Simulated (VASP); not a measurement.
## Core levels calculation, with input and output: Sn

Sn (1 atom in the cell), computed with Kohn-Sham DFT of a periodic cell, r2SCAN, VASP PAW PBE potentials, recommended, no spin polarisation (VASP 6.6.1).

The structure derives from a Materials Project entry.

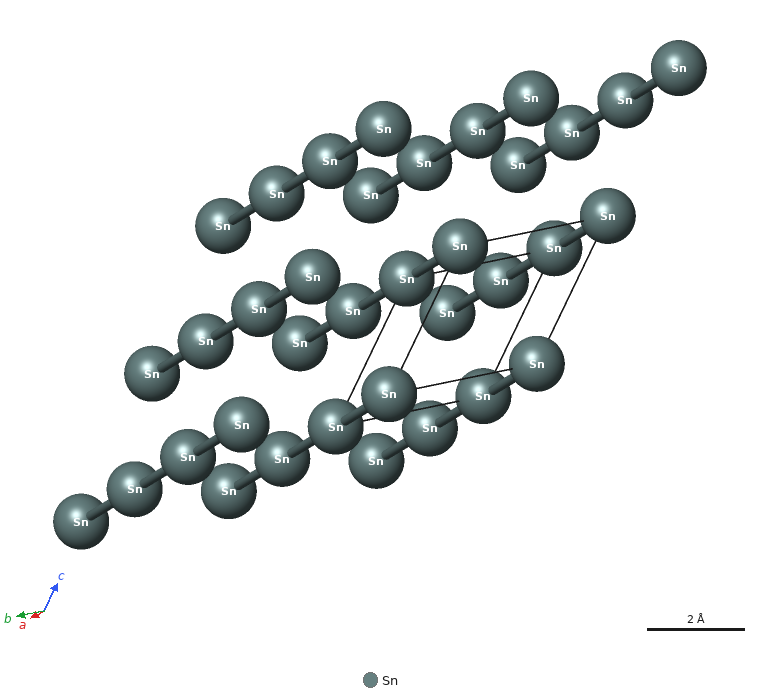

*The structure as given in the input (ball-and-stick view of the cell of the calculation, repeated 3 × 2 × 2, seen at an oblique angle).*

### INCAR
```
SYSTEM = Sn
  PREC = Accurate
  ENCUT = 520
  EDIFF = 1E-6
  ISMEAR = 0
  SIGMA = 0.1
  LREAL = .FALSE.
  LASPH = .TRUE.
  NELM = 100
  ALGO = Normal
  ISIF = 2
  LWAVE = .FALSE.
  LCHARG = .FALSE.
  METAGGA = R2SCAN
  LMIXTAU = .TRUE.
  ICORELEVEL = 1
```

### KPOINTS
```
regular mesh
0
G
  2 2 2
  0 0 0
```

### POSCAR
```
Sn
1.0
   -1.6664398100      1.7077874900      2.1828021800
    1.7938717800     -1.8589232500      2.3916531200
    1.6937133800      1.8854440200     -2.2975624100
Sn
1
Cartesian
    0.0000000000      0.0000000000      0.0000000000
```

Machine: 1 thread of Intel Xeon (Granite Rapids), 128 GiB of memory available, shared host.

Run as:
```bash
cat potpaw_PBE.64/Sn_d/POTCAR > POTCAR
mpirun -np 1 vasp_std > vasp.out
```

### OSZICAR
```
N       E                     dE             d eps       ncg     rms          rms(c)
DAV:   1     0.476323604609E+02    0.47632E+02   -0.77384E+03   176   0.196E+03
DAV:   2    -0.243420127553E+02   -0.71974E+02   -0.70468E+02   179   0.321E+02
DAV:   3    -0.284022054346E+02   -0.40602E+01   -0.40484E+01   235   0.753E+01
DAV:   4    -0.284642679924E+02   -0.62063E-01   -0.62052E-01   188   0.947E+00
DAV:   5    -0.284665106507E+02   -0.22427E-02   -0.22426E-02   208   0.178E+00    0.243E+00
DAV:   6    -0.263042871487E+02    0.21622E+01   -0.69220E-01   206   0.177E+01    0.115E+00
DAV:   7    -0.263874851184E+02   -0.83198E-01   -0.10546E-01   182   0.536E+00    0.744E-01
DAV:   8    -0.263763957932E+02    0.11089E-01   -0.71497E-02   176   0.267E+00    0.105E-01
DAV:   9    -0.263991412078E+02   -0.22745E-01   -0.19922E-02   182   0.134E+00    0.430E-02
DAV:  10    -0.263991503030E+02   -0.90952E-05   -0.34468E-04   200   0.190E-01    0.270E-02
DAV:  11    -0.263992375984E+02   -0.87295E-04   -0.35291E-04   211   0.308E-01    0.132E-02
DAV:  12    -0.263992635269E+02   -0.25929E-04   -0.46244E-05   188   0.691E-02    0.918E-03
DAV:  13    -0.263992863852E+02   -0.22858E-04   -0.10270E-05   206   0.501E-02    0.380E-03
DAV:  14    -0.263992916121E+02   -0.52268E-05   -0.17885E-05   191   0.635E-02    0.174E-03
DAV:  15    -0.263992925784E+02   -0.96636E-06   -0.73628E-07   169   0.142E-02
   1 F= -.26399293E+02 E0= -.26399293E+02  d E =-.132241E-06
```

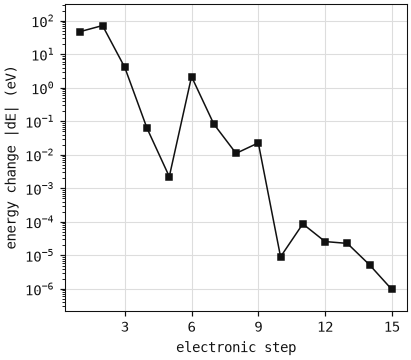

*Convergence of the self-consistent field: energy change |dE| against the electronic step.*

It takes 15 electronic steps. The density is held fixed in the first few steps, and dE rises again when its update begins.

### Parts of OUTCAR
```
SYSTEM = Sn
   PREC = Accurate
   ENCUT = 520
   EDIFF = 1E-6
   ISMEAR = 0
   LREAL = .FALSE.
   LASPH = .TRUE.
   NELM = 100
   ISIF = 2
   METAGGA = R2SCAN

 ion  position               nearest neighbor table
   1  0.000  0.000  0.000-

  LATTYP: Found a triclinic cell.
 ALAT       =     3.4208708239
 B/A-ratio  =     2.8122095242
 C/A-ratio  =     3.1129973406
 COS(alpha) =     0.0086797856
 COS(beta)  =     0.5773722393
 COS(gamma) =     0.8173704403

  Lattice vectors:

 A1 = (  -1.6937133800,  -1.8854440200,   2.2975624100)
 A2 = (  -3.2327212200,  -0.3287922900,   9.0548198900)
 A3 = (  -5.3632776500,  -8.9472920500,  -2.1414631400)

Analysis of symmetry for initial positions (statically):
=====================================================================
 Subroutine PRICEL returns:
 Original cell was already a primitive cell.

 Routine SETGRP: Setting up the symmetry group for a
 triclinic supercell.

 Subroutine GETGRP returns: Found  2 space group operations
 (whereof  2 operations were pure point group operations)
 out of a pool of  2 trial point group operations.

The static configuration has the point symmetry S_2 .

Analysis of symmetry for dynamics (positions and initial velocities):
=====================================================================
 Subroutine PRICEL returns:
 Original cell was already a primitive cell.

 Routine SETGRP: Setting up the symmetry group for a
 triclinic supercell.

 Subroutine GETGRP returns: Found  2 space group operations
 (whereof  2 operations were pure point group operations)
 out of a pool of  2 trial point group operations.

The dynamic configuration has the point symmetry S_2 .

 Subroutine INISYM returns: Found  2 space group operations
 (whereof  2 operations are pure point group operations),
 and found     1 'primitive' translations

----------------------------------------------------------------------------------------

                                     Primitive cell

  volume of cell :      28.6090

  direct lattice vectors                    reciprocal lattice vectors
    -1.666439810  1.707787490  2.182802180    -0.008330794  0.285654880  0.228275108
     1.793871780 -1.858923250  2.391653120     0.281005731  0.004603730  0.210929304
     1.693713380  1.885444020 -2.297562410     0.284598910  0.276179056  0.001196543

  length of vectors
     3.233911735  3.520451144  3.420870824     0.365756254  0.351392354  0.396576402

  position of ions in fractional coordinates (direct lattice)
     0.000000000  0.000000000  0.000000000

  ion indices of the primitive-cell ions
   primitive index   ion index
                 1           1

----------------------------------------------------------------------------------------

 KPOINTS: regular mesh

Automatic generation of k-mesh.
 Grid dimensions read from file:
 generate k-points for:    2    2    2

 Generating k-lattice:

  Cartesian coordinates                     Fractional coordinates (reciprocal lattice)
    -0.004165397  0.142827440  0.114137554     0.500000000 -0.000000000  0.000000000
     0.140502866  0.002301865  0.105464652     0.000000000  0.500000000 -0.000000000
     0.142299455  0.138089528  0.000598271    -0.000000000  0.000000000  0.500000000

  Length of vectors
     0.182878127  0.175696177  0.198288201

  Shift w.r.t. Gamma in fractional coordinates (k-lattice)
     0.000000000  0.000000000  0.000000000

 Subroutine IBZKPT returns following result:
 ===========================================

 Found      8 irreducible k-points:

 Following reciprocal coordinates:
            Coordinates               Weight
  0.000000  0.000000  0.000000      1.000000
  0.500000  0.000000 -0.000000      1.000000
  0.000000  0.500000  0.000000      1.000000
  0.500000  0.500000  0.000000      1.000000
  0.000000  0.000000  0.500000      1.000000
  0.500000  0.000000  0.500000      1.000000
  0.000000  0.500000  0.500000      1.000000
  0.500000  0.500000  0.500000      1.000000
   k-points           NKPTS =      8   k-points in BZ     NKDIM =      8   number of bands    NBANDS=     11
   number of dos      NEDOS =    301   number of ions     NIONS =      1
   total plane-waves  NPLWV =  18816
   dimension x,y,z NGX =    24 NGY =   28 NGZ =   28
   dimension x,y,z NGXF=    48 NGYF=   56 NGZF=   56
   ions per type =               1
   NGX,Y,Z   is equivalent  to a cutoff of  12.34, 13.22, 13.61 a.u.
   NGXF,Y,Z  is equivalent  to a cutoff of  24.68, 26.44, 27.21 a.u.
 SYSTEM =  Sn
   PREC   = accura    normal or accurate (medium, high low for compatibility)
   ISTART =      0    job   : 0-new  1-cont  2-samecut
   ICHARG =      2    charge: 1-file 2-atom 10-const
   ISPIN  =      1    spin polarized calculation?
   LNONCOLLINEAR =      F non collinear calculations
   LSORBIT =      F    spin-orbit coupling
   LASPH  =      T    aspherical Exc in radial PAW
   ENCUT  =  520.0 eV  38.22 Ry    6.18 a.u.   6.01  6.55  6.36*2*pi/ulx,y,z
   NELM   =    100;   NELMIN=  2; NELMDL= -5     # of ELM steps
   EDIFF  = 0.1E-05   stopping-criterion for ELM
   LREAL  =      F    real-space projection
   EDIFFG = 0.1E-04   stopping-criterion for IOM
   NSW    =      0    number of steps for IOM
   IBRION =     -1    ionic relax: 0-MD 1-quasi-New 2-CG
   NFREE  =      0    steps in history (QN), initial steepest desc. (CG)
   ISIF   =      2    stress and relaxation
   ISYM   =      2    0-nonsym 1-usesym 2-fastsym
   POTIM  = 0.5000    time-step for ionic-motion
   TEBEG  =    0.0;   TEEND  =   0.0 temperature during run
   PSTRESS=    0.0 pullay stress
   NELECT =      14.0000    total number of electrons
   NUPDOWN=      -1.0000    fix difference up-down
   EMIN   =  10.00;   EMAX   =-10.00  energy-range for DOS
   EFERMI =   0.00;   METHOD = LEGACY
   ISMEAR =     0;   SIGMA  =   0.10  broadening in eV -4-tet -1-fermi 0-gaus
   EFERMI_NEDOS =   21; number of points for ismear=-14 and -15
   IALGO  =     38    algorithm
   IMIX   =      4    mixing-type and parameters
     AMIX     =   0.40;   BMIX     =  1.00
     AMIX_MAG =   1.60;   BMIX_MAG =  1.00
  volume/ion in A,a.u.               =      28.61       193.06
  Fermi-wavevector in a.u.,A,eV,Ry     =   1.290080  2.437897 22.644248  1.664305
  Thomas-Fermi vector in A             =   2.421933
   LORBIT       =      0    0 simple, 1 ext, 2 COOP (PROOUT), +10 PAW based schemes
   METAGGA = R2SCAN    functional components
   LHFCALC =     F    Hartree Fock is set to
   AEXX    =    0.0000 exact exchange contribution
   IVDW    =     0    specifies the selected vdW correction
   LEPSILON=     F    determine dielectric tensor
   LRPA    =     F    only Hartree local field effects (RPA)
 non-spin polarized calculation
 Gauss-broadening in eV      SIGMA  =   0.10
  energy-cutoff  :      520.00
  volume of cell :       28.61
 maximum number of plane-waves:       780
   NGX = 11   NGY = 13   NGZ = 13

 number of electron      14.0000001 magnetization

 Free energy of the ion-electron system (eV)
  ---------------------------------------------------
  ext. energy  EPLUGINS =         0.00000000
  ---------------------------------------------------
  free energy    TOTEN  =       -26.39929258 eV

  energy without entropy =      -26.39929245  energy(sigma->0) =      -26.39929251

 the core state eigenenergies are
   1-  1s -29114.1441  2s  -4410.8282  2p  -3964.6442  3s   -852.9395  3p   -705.9158
       3d   -479.6573  4s   -130.0163  4p    -85.0903

 E-fermi :   8.7001     XC(G=0): -10.9958     alpha+bet :-12.6332

 val. band max:        8.3598939401   @ k =   0.5000   0.5000   0.5000
 cond. band min:       9.0404053855   @ k =   0.0000   0.0000   0.5000
 fundamental gap:      0.6805114454
 Fermi energy:         8.7001471633

 k-point     1 :       0.0000    0.0000    0.0000
  band No.  band energies     occupation
      1     -14.8387      2.00000
      2     -14.8091      2.00000
      3     -14.7457      2.00000
      4     -14.7253      2.00000
      5     -14.6769      2.00000
      6      -3.8835      2.00000
      7      14.0467      0.00000
      8      15.0820      0.00000
      9      16.3259      0.00000
     10      18.3348      0.00000
     11      19.2471      0.00000

 k-point     2 :       0.5000    0.0000   -0.0000
  band No.  band energies     occupation
      1     -14.8124      2.00000
      2     -14.7949      2.00000
      3     -14.7538      2.00000
      4     -14.6578      2.00000
      5     -14.5955      2.00000
      6       0.8475      2.00000
      7       2.9404      2.00000
      8      12.3623      0.00000
      9      13.6087      0.00000
     10      16.9452      0.00000
     11      17.9685      0.00000

 k-point     3 :       0.0000    0.5000    0.0000
  band No.  band energies     occupation
      1     -14.8320      2.00000
      2     -14.8022      2.00000
      3     -14.7169      2.00000
      4     -14.6674      2.00000
      5     -14.6290      2.00000
      6       0.2462      2.00000
      7       2.7489      2.00000
      8      12.3755      0.00000
      9      14.3627      0.00000
     10      16.6881      0.00000
     11      18.3587      0.00000

 k-point     4 :       0.5000    0.5000    0.0000
  band No.  band energies     occupation
      1     -14.8886      2.00000
      2     -14.8013      2.00000
      3     -14.6794      2.00000
      4     -14.6378      2.00000
      5     -14.5807      2.00000
      6       2.1552      2.00000
      7       3.5817      2.00000
      8       9.6222      0.00000
      9      10.3720      0.00000
     10      13.6299      0.00000
     11      13.7900      0.00000

 k-point     5 :       0.0000    0.0000    0.5000
  band No.  band energies     occupation
      1     -14.8891      2.00000
      2     -14.8168      2.00000
      3     -14.6523      2.00000
      4     -14.6365      2.00000
      5     -14.6089      2.00000
      6       1.8105      2.00000
      7       3.4718      2.00000
      8       9.0404      0.00000
      9      11.3973      0.00000
     10      12.8716      0.00000
     11      15.0425      0.00000

 k-point     6 :       0.5000    0.0000    0.5000
  band No.  band energies     occupation
      1     -14.8152      2.00000
      2     -14.7834      2.00000
      3     -14.7497      2.00000
      4     -14.6793      2.00000
      5     -14.5797      2.00000
      6       1.1004      2.00000
      7       2.9562      2.00000
      8      11.8496      0.00000
      9      13.3587      0.00000
     10      16.5433      0.00000
     11      17.3123      0.00000

 k-point     7 :       0.0000    0.5000    0.5000
  band No.  band energies     occupation
      1     -14.8328      2.00000
      2     -14.7906      2.00000
      3     -14.7541      2.00000
      4     -14.6655      2.00000
      5     -14.6203      2.00000
      6      -0.1423      2.00000
      7       2.7438      2.00000
      8      13.0379      0.00000
      9      14.7812      0.00000
     10      17.3343      0.00000
     11      18.8912      0.00000

 k-point     8 :       0.5000    0.5000    0.5000
  band No.  band energies     occupation
      1     -14.8636      2.00000
      2     -14.8069      2.00000
      3     -14.6648      2.00000
      4     -14.6407      2.00000
      5     -14.5726      2.00000
      6       3.3587      2.00000
      7       4.3465      2.00000
      8       8.3599      2.00000
      9       9.2223      0.00000
     10      12.4793      0.00000
     11      13.0201      0.00000

------------------------ aborting loop because EDIFF is reached ----------------------------------------

  FORCE on cell =-STRESS in cart. coord.  units (eV):
  Direction    XX          YY          ZZ          XY          YZ          ZX
  --------------------------------------------------------------------------------------
  -------------------------------------------------------------------------------------
  Total       -4.0954994      1.2142528     -2.3473579     -0.2001978      1.0232357     -0.5853902
  in kB     -229.3582709     68.0012098   -131.4579520    -11.2115830     57.3037714    -32.7833270
  external PRESSURE =     -97.6050044 kB  Pullay stress =       0.0000000 kB

 VOLUME and BASIS-vectors are now :
 -----------------------------------------------------------------------------
  energy-cutoff  :      520.00
  volume of cell :       28.61
      direct lattice vectors                 reciprocal lattice vectors
    -1.666439810  1.707787490  2.182802180    -0.008330794  0.285654880  0.228275108
     1.793871780 -1.858923250  2.391653120     0.281005731  0.004603730  0.210929304
     1.693713380  1.885444020 -2.297562410     0.284598910  0.276179056  0.001196543

 POSITION                                       TOTAL-FORCE (eV/Angst)
 -----------------------------------------------------------------------------------
      0.00000      0.00000      0.00000         0.000000      0.000000      0.000000
 -----------------------------------------------------------------------------------
    total drift:                               -0.000000     -0.000000      0.000000

  FREE ENERGIE OF THE ION-ELECTRON SYSTEM (eV)
  ---------------------------------------------------
  free  energy   TOTEN  =       -26.3992925784 eV

  energy  without entropy=      -26.3992924462  energy(sigma->0) =      -26.39929251
```

### CONTCAR
```
Sn
   1.00000000000000
    -1.6664398100000000    1.7077874900000001    2.1828021799999999
     1.7938717799999999   -1.8589232499999999    2.3916531200000000
     1.6937133799999999    1.8854440200000000   -2.2975624099999998
  Sn
     1
Direct
     0.0000000000000000    0.0000000000000000    0.0000000000000000

  0.00000000E+00  0.00000000E+00  0.00000000E+00
```

### Key numbers

```json
{"quantity": "outcome", "value": "converged"}
{"quantity": "space group (tolerance 0.01 Å)", "value": "P-1 (2)"}
{"quantity": "electrons treated", "value": "14"}
{"quantity": "free energy", "value": "−26.3993 eV"}
{"quantity": "Fermi energy of the self-consistent step", "value": "8.700 eV"}
{"quantity": "gap on the k-point mesh", "value": "none (metallic)"}
{"quantity": "pressure", "value": "−9.76 GPa"}
{"quantity": "largest force (length of the vector)", "value": "under 0.001 eV/Å"}
{"quantity": "wall time", "value": "11 s (CPU time 7.6 s; the host was busy)"}
{"quantity": "peak memory", "value": "0.15 GiB"}
```

### Notes

Settings chosen away from the usual ones: k set to [2, 2, 2]. The settings depart from the standard set-up of this series, which can bear on the numbers.
